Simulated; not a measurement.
Single-point calculation, with input and output: EuGdAl4 (part 1 of 2)

The run: single-point calculation of EuGdAl4 (F-43m, 6 atoms in the cell). Method and program: DFT PBE, scalar-relativistic, plane waves, PAW, spin-polarised.

The structure derives from a Materials Project entry. It belongs to a series of runs on one base structure; here: La -> Gd on all its sites, cell and atoms relaxed. Figures and captions count atoms from 1; the log counts them from 0 in places.

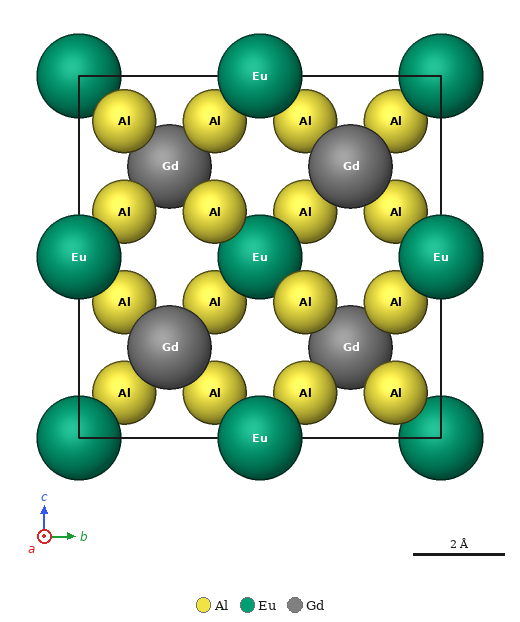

Fig. 1: The structure as given in the input (spheres-only view of the cell 4 times as large as that of the calculation, set on its symmetry axes, along the a axis). An atom can appear more than once, as a periodic image.

## Input file
```yaml
crystal:
  lattice:
    - [0.0, 4.0113422182, 4.0113422182]
    - [4.0113422182, 0.0, 4.0113422182]
    - [4.0113422182, 4.0113422182, 0.0]
  atoms:
    - { symbol: Al, position: [0.8749781391, 0.3750655827, 0.8749781391] }
    - { symbol: Al, position: [0.8749781391, 0.8749781391, 0.3750655827] }
    - { symbol: Al, position: [0.8749781391, 0.8749781391, 0.8749781391] }
    - { symbol: Al, position: [0.3750655827, 0.8749781391, 0.8749781391] }
    - { symbol: Eu, position: [0.5, 0.5, 0.5], spin: 7.46 }
    - { symbol: Gd, position: [0.25, 0.25, 0.25], spin: 7.0 }
basis:
  ecutwfc: 420
kpoints:
  mp_grid: { grid: [4, 4, 4] }
hamiltonian:
  xc: pbe
scf:
  occupations: { method: gaussian, width: 0.1 }
  lower_state_search: "off"
output:
  forces: true
  stress: true
  eigenvalues: true
  populations: true
  hubbard: { sites: [{ species: Eu, l: f }, { species: Gd, l: f }] }
magnetization:
  spin_polarized: true
```

Machine: 8 threads of AMD EPYC (Zen 5), 32 GiB of memory available, shared host.

Launch command:
```bash
dft run input.yaml --threads 8 --pin off --max-ram 14336MiB --backend cpu --events-out ev --progress --plain --runs-dir out
```

## What the program printed
```
Eu: projections on atomic orbitals take those of the free atom [Kr 4d10] 4f7 5s2 5p6 5d0 6s2, of charge +0.00 (hamiltonian.pseudopotentials.projection_atoms); the dataset's partial waves leave at most 1.0e-3 of an orbital's norm unspanned inside its sphere
Gd: projections on atomic orbitals take those of the free atom [Kr 4d10] 4f7 5s2 5p6 5d1 6s2, of charge +0.00 (hamiltonian.pseudopotentials.projection_atoms); the dataset's partial waves leave at most 2.5e-4 of an orbital's norm unspanned inside its sphere
Engine: dft, x86_64-unknown-linux-gnu
Pseudopotentials: kind: paw
Pseudopotential: Al, paw, valence charge 3, recommended cutoff 420 eV (normal), Al.paw
Pseudopotential: Eu, paw, valence charge 17, recommended cutoff 420 eV (normal), Eu.paw
Pseudopotential: Gd, paw, valence charge 18, recommended cutoff 420 eV (normal), Gd.paw
Functional definition: PBE
  parameter kappa = 0.804
  parameter beta = 0.06672455060314922
  exchange = pbe_x(kappa = kappa, mu = beta*pi^2/3)
  correlation = pbe_c(beta = beta)
Crystal: 6 atoms, lattice volume = 129.092 Å³
Basis set: ecut = 420 eV, 2565 PW (Γ), exchange–correlation on 80×80×80 points (8 copies of the dense FFT grid, shifted against one another)
Bands: 37, of which v1, the nominal top of the filled ones, is band 24 counted from 1 (23 counted from 0)
Symmetry: 24 space group operations
Space group: F-43m (ITA 216), of the structure as read, at distance tolerance 5.1e-5 Å
Magnetic group: BNS 216.74 (UNI 1576), of the structure as read, at distance tolerance 5.1e-5 Å
k-points: 8 of 64 (time reversal used)
Non-local potential: Al, projectors of the file, l = 0: 2, l = 1: 2, l = 2: 1
Non-local potential: Eu, projectors of the file, l = 0: 3, l = 1: 2, l = 2: 2, l = 3: 3
Non-local potential: Gd, projectors of the file, l = 0: 3, l = 1: 2, l = 2: 2, l = 3: 3
PAW form: soft (Blöchl's): semilocal exchange-correlation on the pseudo side does not see the compensation charge
PAW one-centre angular grid: Al, 110 points (default); XC on 64 Gauss nodes
PAW one-centre angular grid: Eu, 590 points (default); XC on 64 Gauss nodes
PAW one-centre angular grid: Gd, 590 points (default); XC on 64 Gauss nodes
Initial density: superposition of atomic densities (chi_scale 0.1, normalization cell)
Starting moments: Σ|m| = 14.46 μB on 2 of 6 sites
Initial wavefunctions: pseudopotential atomic-orbital guess
Functional: x = pbe(κ = 0.804, μ = 0.2195149727645171), c = pbe(β = 0.06672455060314922)
SCF iter   1: F=—  HF=-20247.284466 eV  |F-HF|=—  |Δ(HF+E_count)|=         —  Δρ=1.99e-1 (↑1.99e-1 ↓1.98e-1)  dr2=5.53e0  dr2_m=4.56e1  M=14.865 μB ∫|m|=15.165 μB  β_m=1.00  ethr=3.10e-3  ⟨swp⟩=7.8  Hψ=2592  notcnv=0
preconditioner: auto → Kerker (q_TF=auto, 2.305 Å⁻¹)  [metal: Δε(μ)=0.080 eV  Ē_g=6.873 eV  σ=0.100 eV  W_gap=0.43  n_scr=26 (ndim 8)  ℏωp=19.9 eV  f_vac=0.000  D(μ)=4.34/eV (n_scr^D=26)]
spin=Collinear: Kerker preconditioning applied to the charge; magnetization (m = ρ↑ − ρ↓) channel mixes plain (no charge-response kernel on spin).
SCF iter   2: F=—  HF=-20238.239121 eV  |F-HF|=—  |Δ(HF+E_count)|=    9.05e0  Δρ=3.61e-2 (↑3.61e-2 ↓3.15e-2)  dr2=4.57e0  dr2_m=3.70e-1  M=13.388 μB ∫|m|=13.601 μB  β_m=0.30  ethr=3.10e-3  ⟨swp⟩=3.6  Hψ=1636  notcnv=0  defer=27
SCF iter   3: F=—  HF=-20245.679899 eV  |F-HF|=—  |Δ(HF+E_count)|=    7.44e0  Δρ=4.02e-2 (↑4.02e-2 ↓2.98e-2)  dr2=2.95e0  dr2_m=9.36e-1  M=14.525 μB ∫|m|=14.826 μB  β_m=1.00  ethr=3.10e-3  ⟨swp⟩=3.4  Hψ=1513  notcnv=0  defer=28
SCF iter   4: F=—  HF=-20247.426564 eV  |F-HF|=—  |Δ(HF+E_count)|=    1.75e0  Δρ=4.01e-2 (↑4.01e-2 ↓7.26e-3)  dr2=2.14e0  dr2_m=4.78e-1  M=14.220 μB ∫|m|=14.377 μB  β_m=0.30  ethr=3.10e-3  ⟨swp⟩=3.8  Hψ=1451  notcnv=0  defer=43
SCF iter   5: F=—  HF=-20249.806135 eV  |F-HF|=—  |Δ(HF+E_count)|=    2.38e0  Δρ=1.26e-1 (↑1.26e-1 ↓5.45e-2)  dr2=2.95e1  dr2_m=5.21e0  M=12.214 μB ∫|m|=12.449 μB  β_m=0.23  ethr=3.10e-3  ⟨swp⟩=3.3  Hψ=1006  notcnv=0  defer=43
Mixer restart at iter 5: flushing history
SCF iter   6: F=—  HF=-20252.892391 eV  |F-HF|=—  |Δ(HF+E_count)|=    3.09e0  Δρ=7.31e-2 (↑7.31e-2 ↓2.13e-2)  dr2=8.91e0  dr2_m=1.44e0  M=14.496 μB ∫|m|=14.727 μB  β_m=0.53  ethr=3.10e-3  ⟨swp⟩=4.6  Hψ=1972  notcnv=0  defer=29
Mixer restart at iter 6: flushing history
SCF iter   7: F=—  HF=-20251.444670 eV  |F-HF|=—  |Δ(HF+E_count)|=    1.45e0  Δρ=5.06e-2 (↑5.06e-2 ↓1.43e-2)  dr2=3.46e0  dr2_m=8.87e-1  M=14.502 μB ∫|m|=14.755 μB  β_m=1.00  ethr=3.10e-3  ⟨swp⟩=3.9  Hψ=1548  notcnv=0  defer=29
SCF iter   8: F=—  HF=-20251.858476 eV  |F-HF|=—  |Δ(HF+E_count)|=   4.14e-1  Δρ=3.30e-1 (↑3.30e-1 ↓2.43e-1)  dr2=2.60e2  dr2_m=4.96e1  M=7.074 μB ∫|m|=7.357 μB  β_m=0.05  ethr=3.10e-3  ⟨swp⟩=4.7  Hψ=1708  notcnv=0  defer=47
Mixer restart at iter 8: flushing history
SCF iter   9: F=—  HF=-20251.921400 eV  |F-HF|=—  |Δ(HF+E_count)|=   6.29e-2  Δρ=4.43e-2 (↑4.43e-2 ↓1.98e-2)  dr2=3.66e0  dr2_m=6.33e-1  M=14.464 μB ∫|m|=14.715 μB  β_m=0.17  ethr=3.10e-3  ⟨swp⟩=4.2  Hψ=1730  notcnv=0  defer=29
Mixer restart at iter 9: flushing history
SCF iter  10: F=—  HF=-20251.708578 eV  |F-HF|=—  |Δ(HF+E_count)|=   2.13e-1  Δρ=3.85e-2 (↑3.85e-2 ↓1.77e-2)  dr2=2.86e0  dr2_m=4.81e-1  M=14.462 μB ∫|m|=14.710 μB  β_m=0.28  ethr=3.10e-3  ⟨swp⟩=2.6  Hψ=885  notcnv=0  defer=27
Mixer restart at iter 10: flushing history
SCF iter  11: F=—  HF=-20251.495040 eV  |F-HF|=—  |Δ(HF+E_count)|=   2.14e-1  Δρ=3.00e-2 (↑3.00e-2 ↓1.44e-2)  dr2=1.84e0  dr2_m=2.94e-1  M=14.457 μB ∫|m|=14.693 μB  β_m=0.50  ethr=3.10e-3  ⟨swp⟩=3.1  Hψ=928  notcnv=0  defer=28
Mixer restart at iter 11: flushing history
SCF iter  12: F=—  HF=-20251.361994 eV  |F-HF|=—  |Δ(HF+E_count)|=   1.33e-1  Δρ=1.43e-2 (↑1.43e-2 ↓9.43e-3)  dr2=5.94e-1  dr2_m=6.78e-2  M=14.439 μB ∫|m|=14.640 μB  β_m=1.00  ethr=3.10e-3  ⟨swp⟩=3.2  Hψ=1020  notcnv=0  defer=37
Mixer restart at iter 12: flushing history
SCF iter  13: F=—  HF=-20251.480464 eV  |F-HF|=—  |Δ(HF+E_count)|=   1.18e-1  Δρ=1.74e-2 (↑1.74e-2 ↓1.35e-3)  dr2=3.33e-1  dr2_m=9.50e-2  M=14.323 μB ∫|m|=14.467 μB  β_m=0.30  ethr=1.26e-3  ⟨swp⟩=3.8  Hψ=1168  notcnv=0  defer=39
Mixer restart at iter 13: flushing history
spin-set hold released at iteration 13 (site moments contracting): the magnetisation degrees of freedom join the quasi-Newton model from the next iteration; the mixer history was flushed
SCF iter  14: F=—  HF=-20251.644255 eV  |F-HF|=—  |Δ(HF+E_count)|=   1.64e-1  Δρ=2.23e-2 (↑2.23e-2 ↓2.39e-3)  dr2=7.70e-1  dr2_m=1.36e-1  M=14.489 μB ∫|m|=14.693 μB  β_m=0.27  ethr=7.09e-4  ⟨swp⟩=3.4  Hψ=1226  notcnv=0  defer=38
SCF iter  15: F=—  HF=-20251.581195 eV  |F-HF|=—  |Δ(HF+E_count)|=   6.31e-2  Δρ=3.14e-3 (↑3.14e-3 ↓1.43e-3)  dr2=3.55e-2  dr2_m=1.79e-3  M=14.431 μB ∫|m|=14.598 μB  β_m=0.10  ethr=7.09e-4  ⟨swp⟩=3.2  Hψ=960  notcnv=0  defer=42
SCF iter  16: F=—  HF=-20251.606294 eV  |F-HF|=—  |Δ(HF+E_count)|=   2.51e-2  Δρ=7.67e-3 (↑7.67e-3 ↓1.02e-3)  dr2=5.58e-2  dr2_m=2.01e-2  M=14.386 μB ∫|m|=14.541 μB  β_m=0.28  ethr=7.56e-5  ⟨swp⟩=2.4  Hψ=844  notcnv=0  defer=43
SCF iter  17: F=—  HF=-20251.636272 eV  |F-HF|=—  |Δ(HF+E_count)|=   3.00e-2  Δρ=9.37e-4 (↑9.37e-4 ↓7.01e-4)  dr2=2.64e-3  dr2_m=3.85e-4  M=14.426 μB ∫|m|=14.589 μB  β_m=0.47  ethr=7.56e-5  ⟨swp⟩=2.8  Hψ=857  notcnv=0  defer=43
SCF iter  18: F=—  HF=-20251.652417 eV  |F-HF|=—  |Δ(HF+E_count)|=   1.61e-2  Δρ=7.73e-3 (↑7.73e-3 ↓5.72e-4)  dr2=7.81e-2  dr2_m=1.82e-2  M=14.393 μB ∫|m|=14.547 μB  β_m=0.47  ethr=5.62e-6  ⟨swp⟩=2.6  Hψ=1103  notcnv=0  defer=43
SCF iter  19: F=—  HF=-20251.650263 eV  |F-HF|=—  |Δ(HF+E_count)|=   2.15e-3  Δρ=3.99e-3 (↑3.99e-3 ↓2.43e-4)  dr2=2.07e-2  dr2_m=4.86e-3  M=14.413 μB ∫|m|=14.572 μB  β_m=0.73  ethr=5.62e-6  ⟨swp⟩=2.2  Hψ=835  notcnv=0  defer=43
SCF iter  20: F=—  HF=-20251.649427 eV  |F-HF|=—  |Δ(HF+E_count)|=   8.37e-4  Δρ=5.36e-4 (↑5.36e-4 ↓4.27e-4)  dr2=8.60e-4  dr2_m=1.07e-4  M=14.427 μB ∫|m|=14.589 μB  β_m=0.51  ethr=5.62e-6  ⟨swp⟩=2.4  Hψ=933  notcnv=0  defer=43
SCF iter  21: F=—  HF=-20251.649307 eV  |F-HF|=—  |Δ(HF+E_count)|=   1.19e-4  Δρ=2.27e-4 (↑2.27e-4 ↓6.53e-5)  dr2=7.89e-5  dr2_m=1.61e-5  M=14.431 μB ∫|m|=14.594 μB  β_m=0.75  ethr=1.83e-6  ⟨swp⟩=1.5  Hψ=606  notcnv=0  defer=43
SCF iter  22: F=—  HF=-20251.649315 eV  |F-HF|=—  |Δ(HF+E_count)|=   7.24e-6  Δρ=9.80e-5 (↑9.80e-5 ↓2.30e-5)  dr2=1.50e-5  dr2_m=2.73e-6  M=14.433 μB ∫|m|=14.596 μB  β_m=0.88  ethr=1.68e-7  ⟨swp⟩=1.2  Hψ=587  notcnv=0  defer=43
SCF iter  23: F=—  HF=-20251.649314 eV  |F-HF|=—  |Δ(HF+E_count)|=   5.14e-7  Δρ=1.67e-5 (↑1.67e-5 ↓3.02e-6)  dr2=4.64e-7  dr2_m=8.16e-8  M=14.432 μB ∫|m|=14.596 μB  β_m=0.80  ethr=3.19e-8  ⟨swp⟩=1.1  Hψ=550  notcnv=0  defer=43
SCF iter  24: F=-20251.649314 eV  HF=-20251.649314 eV  |F-HF|=1.84e-8  |Δ(HF+E_count)|=   1.83e-8  Δρ=2.90e-6 (↑2.90e-6 ↓1.28e-6)  dr2=2.36e-8  dr2_m=2.57e-9  M=14.432 μB ∫|m|=14.596 μB  ethr=2.13e-10  ⟨swp⟩=13.2  Hψ=3016  notcnv=0
SCF 1 converged in 24 iterations: F = -20251.649314 eV  dr2 = 2.36e-8
  greatest PAW one-centre occupation: 1.000 electrons in one spin orbital (limit 2), on the Eu atom at site 4 (counted from 0), in its partial waves of l = 0
```

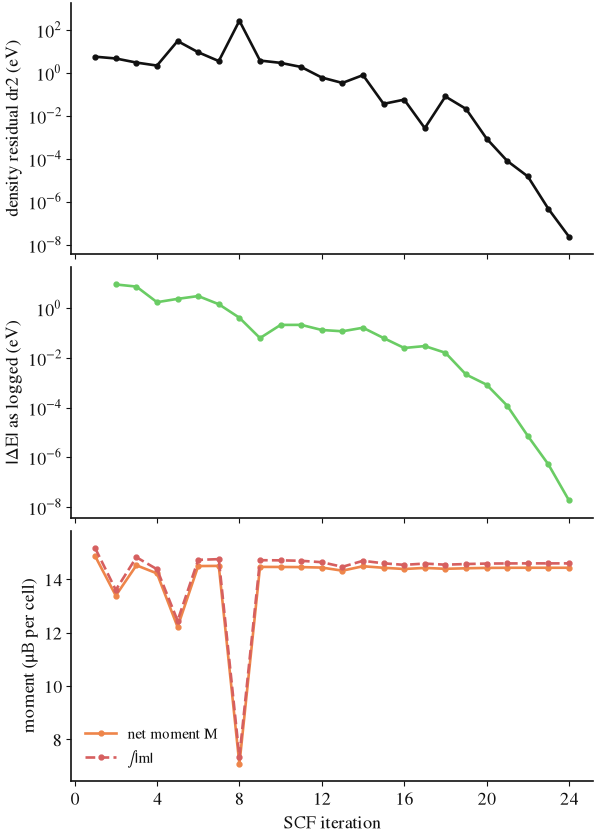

Fig. 2: Convergence of the self-consistent field: density residual dr2, size of the energy change and magnetic moment against the SCF iteration. The residual falls unevenly and jumps up by a factor of two or more 4 times on the way down. The net moment goes from 14.9 to 14.4 μB per cell, with excursions between 7.1 and 14.9 on the way.

Time and hardware: the PBE single point behind this (6 atoms in its input) took 1.2 s (wall time) on 8 threads of AMD EPYC 9R45 (Zen 5). The machine was shared with other jobs. The program was a development build.
